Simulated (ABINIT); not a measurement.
## Phonon calculation of Ga (part 1 of 2)

Ga (2 atoms in the cell), computed with Kohn-Sham DFT of a periodic cell, LDA, HGH LDA, no spin polarisation (ABINIT 10.8.3).

The structure derives from a Materials Project entry.

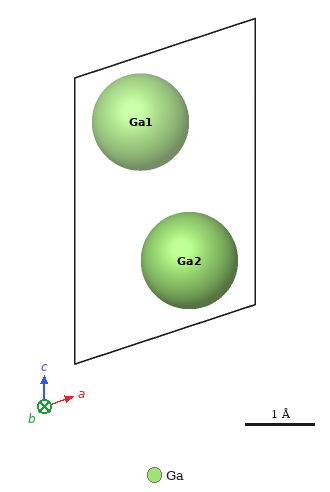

**Figure 1.** The structure (spheres-only view of the cell of the calculation, set on other vectors, along the b axis; atoms are numbered from 1 in the order of the input). An atom can appear more than once, as a periodic image.

**Input**
```
# Datasets
ndtset 2

# Pseudopotentials
pp_dirpath "./"
pseudos "Ga.hgh"

# Structure
acell 3*1.0 Angstrom
rprim
     2.7931880000     0.0327920000    -0.0428830000
     0.0387310000     3.2597430000     0.0260170000
    -1.4121570000     0.0157800000     4.0183050000
ntypat 1
znucl 31
natom 2
typat 1 1
chkprim 0
chksymtnons 0
tolsym 1.0e-6
xred
   0.1345962700            3/4   0.7701668300
   0.8654037300            1/4   0.2298331700

# Plane-wave basis
ecut 22.5

# k points
ngkpt 12 10 8
nshiftk 1
shiftk 0.0 0.0 0.0

# Exchange and correlation
ixc 7

# Bands and occupations
nband 11
occopt 3
tsmear 0.00499791

# SCF cycle
nstep 80

# Output
prteig 0
prtebands 0
prtwf 0
prtden 0
prtpot 0

# Dataset 1: ground state
kptopt1 1
tolvrs1 1.0e-15
prtwf1 1
tolwfr1 1.0e-14
nbdbuf1 4
nline1 6

# Dataset 2: response at q = 0 to atomic displacements
rfphon2 1
rfatpol2 1 2
rfdir2 1 1 1
getwfk2 1
kptopt2 2
nqpt2 1
qpt2 0.0 0.0 0.0
tolvrs2 1.0e-5
```

**File mrgddb.in**
```
merged_DDB
Ga
2
runo_DS1_DDB
runo_DS2_DDB
```

**File anaddb.abi**
```
ddb_filepath "merged_DDB"
output_file "anaddb.abo"
outdata_prefix "ana"
asr 1
chneut 0
dipdip 0
dieflag 0
enunit 0
eivec 1
nph1l 1
qph1l 0.0 0.0 0.0 1.0
```

Hardware: 1 thread of Arm Neoverse V1, 24 GiB of memory available, shared host.

Launched with:
```bash
abinit run.abi > log 2>&1
mrgddb < mrgddb.in > mrgddb.log 2>&1
anaddb anaddb.abi > anaddb.log 2>&1
```

**The program's output**
```
.Version 10.8.3 of ABINIT
 DATASET    1 : space group P-1 (#  2); Bravais aP (primitive triclinic)
================================================================================
 Values of the parameters that define the memory need for DATASET  1.
     intxc =       0    ionmov =       0      iscf =       7    lmnmax =       6
     lnmax =       6     mgfft =      36  mpssoang =       3    mqgrid =    3001
     natom =       2  nloc_mem =       1    nspden =       1   nspinor =       1
    nsppol =       1      nsym =       2    n1xccc =       0    ntypat =       1
    occopt =       3   xclevel =       1
       mpw =        1271          nfft =       25920          nkpt =         484
================================================================================
================================================================================

 DATASET    2 : space group P-1 (#  2); Bravais aP (primitive triclinic)
================================================================================
 Values of the parameters that define the memory need for DATASET  2 (RF).
     intxc =       0      iscf =       7    lmnmax =       6     lnmax =       6
     mgfft =      36  mpssoang =       3    mqgrid =    3001     natom =       2
  nloc_mem =       1    nspden =       1   nspinor =       1    nsppol =       1
      nsym =       2    n1xccc =       0    ntypat =       1    occopt =       3
   xclevel =       1
      nfft =       25920          nkpt =         484
================================================================================
================================================================================

--------------------------------------------------------------------------------
------------- Echo of variables that govern the present computation ------------
--------------------------------------------------------------------------------
 -outvars: echo values of preprocessed input variables --------
            acell      1.8897261259E+00  1.8897261259E+00  1.8897261259E+00 Bohr
              amu      6.97230000E+01
          chkprim           0
      chksymtnons           0
             ecut      2.25000000E+01 Hartree
           getwfk1          0
           getwfk2          1
                       outvar_i_n : Printing only first  50 k-points.
              ixc           7
           jdtset        1    2
                       outvar_i_n : Printing only first  50 k-points.
           kptopt1          1
           kptopt2          2
         kptrlatt       12    0    0      0   10    0      0    0    8
          kptrlen      6.16065249E+01
            natom           2
            nband          11
           nbdbuf1          4
           nbdbuf2          2
           ndtset           2
            ngfft          24      30      36
             nkpt         484
            nline1          6
            nline2          4
             nqpt1          0
             nqpt2          1
            nstep          80
             nsym           2
           ntypat           1
                       prtocc : prtvol=0, do not print more k-points.
           occopt           3
        optdriver1          0
        optdriver2          1
           prtden           0
        prtebands           0
           prteig           0
            prtwf1          1
            prtwf2          0
           rfphon1          0
           rfphon2          1
            rprim      2.7931880000E+00  3.2792000000E-02 -4.2883000000E-02
                       3.8731000000E-02  3.2597430000E+00  2.6017000000E-02
                      -1.4121570000E+00  1.5780000000E-02  4.0183050000E+00
          spgroup           2
           tolsym      1.00000000E-06
           tolvrs1     1.00000000E-15
           tolvrs2     1.00000000E-05
           tolwfr1     1.00000000E-14
           tolwfr2     0.00000000E+00
           tsmear      4.99791000E-03 Hartree
            typat      1  1
                       outvars : Printing only first  50 k-points.
           xangst     -6.8259554394E-01  2.4613741635E+00  3.1085060820E+00
                       2.1023575439E+00  8.4694083654E-01  8.9293291802E-01
            xcart     -1.2899186328E+00  4.6513230623E+00  5.8742251557E+00
                       3.9728799768E+00  1.6004862259E+00  1.6873986639E+00
             xred      1.3459627000E-01  7.5000000000E-01  7.7016683000E-01
                       8.6540373000E-01  2.5000000000E-01  2.2983317000E-01
            znucl       31.00000

================================================================================

 chkinp: Checking input parameters for consistency, jdtset=   1.

 chkinp: Checking input parameters for consistency, jdtset=   2.

================================================================================
== DATASET  1 ==================================================================

--- !DatasetInfo
iteration_state: {dtset: 1, }
dimensions: {natom: 2, nkpt: 484, mband: 11, nsppol: 1, nspinor: 1, nspden: 1, mpw: 1271, }
cutoff_energies: {ecut:  22.5, pawecutdg:  -1.0, }
electrons: {nelect:   6.00000000E+00, charge:   0.00000000E+00, occopt:   3.00000000E+00, tsmear:   4.99791000E-03, }
meta: {optdriver: 0, ionmov: 0, optcell: 0, iscf: 7, paral_kgb: 0, }
...

 Exchange-correlation functional for the present dataset will be:
  LDA: Perdew-Wang 92 LSD fit to Ceperley-Alder data - ixc=7
  J.P.Perdew and Y.Wang, PRB 45, 13244 (1992)

 Real(R)+Recip(G) space primitive vectors, cartesian coordinates (Bohr,Bohr^-1):
 R(1)=  5.2783603  0.0619679 -0.0810371  G(1)=  0.1905137 -0.0027981  0.0669634
 R(2)=  0.0731910  6.1600215  0.0491650  G(2)= -0.0019264  0.1623705 -0.0013146
 R(3)= -2.6685900  0.0298199  7.5934959  G(3)=  0.0020456 -0.0010811  0.1324148
 Unit cell volume ucvol=  2.4551848E+02 bohr^3
 Angles (23,13,12)=  8.95820478E+01  1.10238377E+02  8.86538681E+01 degrees

 getcut: wavevector=  0.0000  0.0000  0.0000  ngfft=  24  30  36
         ecut(hartree)=     22.500   => boxcut(ratio)=   2.09478

--- Pseudopotential description ------------------------------------------------
- pspini: atom type   1  psp file is ./Ga.hgh
  31.00000   3.00000     10605                znucl, zion, pspdat
    3    1    2    0      2001   0.00000      pspcod,pspxc,lmax,lloc,mmax,r2well

 pspatm : COMMENT -
  the projectors are not normalized,
  so that the KB energies are not consistent with
  definition in PRB44, 8503 (1991).
  However, this does not influence the results obtained hereafter.

   7.09346488E+01                                ecore*ucvol(ha*bohr**3)
--------------------------------------------------------------------------------

================================================================================

--- !BeginCycle
iteration_state: {dtset: 1, }
solver: {iscf: 7, nstep: 80, nline: 6, wfoptalg: 0, }
tolerances: {tolwfr: 1.00E-14, tolvrs: 1.00E-15, }
...

     iter   Etot(hartree)      deltaE(h)  residm     vres2
 ETOT  1  -4.5072876209942    -4.507E+00 1.238E-02 5.650E+00
 ETOT  2  -4.5120879414183    -4.800E-03 9.492E-08 1.045E-01
 ETOT  3  -4.5120970452349    -9.104E-06 5.404E-07 2.838E-04
 ETOT  4  -4.5120970742248    -2.899E-08 1.200E-09 2.332E-06
 ETOT  5  -4.5120970744739    -2.491E-10 1.072E-11 3.568E-08
 ETOT  6  -4.5120970744788    -4.967E-12 3.155E-13 5.105E-10
 ETOT  7  -4.5120970744789    -5.862E-14 1.000E-14 6.827E-12
 ETOT  8  -4.5120970744789     1.421E-14 9.989E-15 4.034E-14
 ETOT  9  -4.5120970744789    -1.954E-14 9.967E-15 5.287E-16

 At SCF step    9  max residual=  9.97E-15 < tolwfr=  1.00E-14 AND vres2   =  5.29E-16 < tolvrs=  1.00E-15 =>converged.

 Cartesian components of stress tensor (hartree/bohr^3)
  sigma(1 1)=  2.18789353E-04  sigma(3 2)=  1.74631762E-05
  sigma(2 2)=  1.41633119E-04  sigma(3 1)= -1.00992179E-05
  sigma(3 3)=  1.59299368E-04  sigma(2 1)= -1.55965558E-06

--- !ResultsGS
iteration_state: {dtset: 1, }
comment   : Summary of ground state results
lattice_vectors:
- [  5.2783603,   0.0619679,  -0.0810371, ]
- [  0.0731910,   6.1600215,   0.0491650, ]
- [ -2.6685900,   0.0298199,   7.5934959, ]
lattice_lengths: [   5.27935,    6.16065,    8.04882, ]
lattice_angles: [ 89.582, 110.238,  88.654, ] # degrees, (23, 13, 12)
lattice_volume:   2.4551848E+02
convergence: {deltae: -1.954E-14, res2:  5.287E-16, residm:  9.967E-15, diffor: null, }
etotal    :  -4.51209707E+00
entropy   :   0.00000000E+00
fermie    :   1.62150133E-01
cartesian_stress_tensor: # hartree/bohr^3
- [  2.18789353E-04,  -1.55965558E-06,  -1.00992179E-05, ]
- [ -1.55965558E-06,   1.41633119E-04,   1.74631762E-05, ]
- [ -1.00992179E-05,   1.74631762E-05,   1.59299368E-04, ]
pressure_GPa:  -5.0969E+00
xred      :
- [  1.3460E-01,   7.5000E-01,   7.7017E-01, Ga]
- [  8.6540E-01,   2.5000E-01,   2.2983E-01, Ga]
cartesian_forces: # hartree/bohr
- [  8.32651165E-05,   5.44913809E-05,  -6.30591587E-04, ]
- [ -8.32651165E-05,  -5.44913809E-05,   6.30591587E-04, ]
force_length_stats: {min:   6.38394972E-04, max:   6.38394972E-04, mean:   6.38394972E-04, }
...

 Integrated electronic density in atomic spheres:
 ------------------------------------------------
 Atom  Sphere_radius  Integrated_density
    1        2.00000          1.04957149
    2        2.00000          1.04957149
================================================================================

 ----iterations are completed or convergence reached----

 Mean square residual over all n,k,spin=   61.350E-16; max=  99.669E-16
 reduced coordinates (array xred) for    2 atoms
       0.134596270000      0.750000000000      0.770166830000
       0.865403730000      0.250000000000      0.229833170000
 rms dE/dt=  2.9115E-03; max dE/dt=  5.0090E-03; dE/dt below (all hartree)
    1      -0.000493981334     -0.000310759296      0.005008970188
    2       0.000493981334      0.000310759296     -0.005008970188

 cartesian coordinates (angstrom) at end:
    1     -0.68259554394355     2.46137416346324     3.10850608197674
    2      2.10235754394355     0.84694083653676     0.89293291802326

 cartesian forces (hartree/bohr) at end:
    1      0.00008326511649     0.00005449138094    -0.00063059158739
    2     -0.00008326511649    -0.00005449138094     0.00063059158739
 frms,max,avg= 3.6857751E-04 6.3059159E-04   0.000E+00  0.000E+00  0.000E+00 h/b

 cartesian forces (eV/Angstrom) at end:
    1      0.00428166444146     0.00280205946936    -0.03242632317854
    2     -0.00428166444146    -0.00280205946936     0.03242632317854
 frms,max,avg= 1.8953018E-02 3.2426323E-02   0.000E+00  0.000E+00  0.000E+00 e/A
 length scales=  1.889726125908  1.889726125908  1.889726125908 bohr
              =  1.000000000000  1.000000000000  1.000000000000 angstroms
 Fermi (or HOMO) energy (hartree) =   0.16215   Average Vxc (hartree)=  -0.33115
 Eigenvalues (hartree) for nkpt= 484  k points:
 kpt#   1, nband= 11, wtk=  0.00104, kpt=  0.0000  0.0000  0.0000 (reduced coord)
  -0.25653    0.08460    0.10449    0.23682    0.37423    0.49204    0.53409    0.55354
   0.57637    0.63311    0.64306
      occupation numbers for kpt#   1
   2.00000    2.00000    1.99998    0.00000    0.00000    0.00000    0.00000    0.00000
   0.00000    0.00000    0.00000
 prteigrs : prtvol=0 or 1, do not print more k-points.

--- !EnergyTerms
iteration_state     : {dtset: 1, }
comment             : Components of total free energy in Hartree
kinetic             :  1.78289010145613E+00
hartree             :  4.51931120897373E-02
xc                  : -1.58203107818864E+00
Ewald energy        : -5.17685610351486E+00
psp_core            :  2.88917756234485E-01
local_psp           : -2.08740534221645E-01
non_local_psp       :  3.40018648622734E-01
internal            : -4.51060809752205E+00
'-kT*entropy'       : -1.48897695684510E-03
total_energy        : -4.51209707447890E+00
total_energy_eV     : -1.22780416273006E+02
band_energy         : -5.71034242388647E-02
...

 Cartesian components of stress tensor (hartree/bohr^3)
  sigma(1 1)=  2.18789353E-04  sigma(3 2)=  1.74631762E-05
  sigma(2 2)=  1.41633119E-04  sigma(3 1)= -1.00992179E-05
  sigma(3 3)=  1.59299368E-04  sigma(2 1)= -1.55965558E-06

-Cartesian components of stress tensor (GPa)         [Pressure= -5.0969E+00 GPa]
- sigma(1 1)=  6.43700502E+00  sigma(3 2)=  5.13784383E-01
- sigma(2 2)=  4.16699022E+00  sigma(3 1)= -2.97129248E-01
- sigma(3 3)=  4.68674921E+00  sigma(2 1)= -4.58866515E-02

================================================================================
== DATASET  2 ==================================================================
```

Cost: the LDA phonon run behind this took 5.9 min of wall time on one thread of Arm Neoverse V1. The machine was shared with other jobs, which can slow a run.
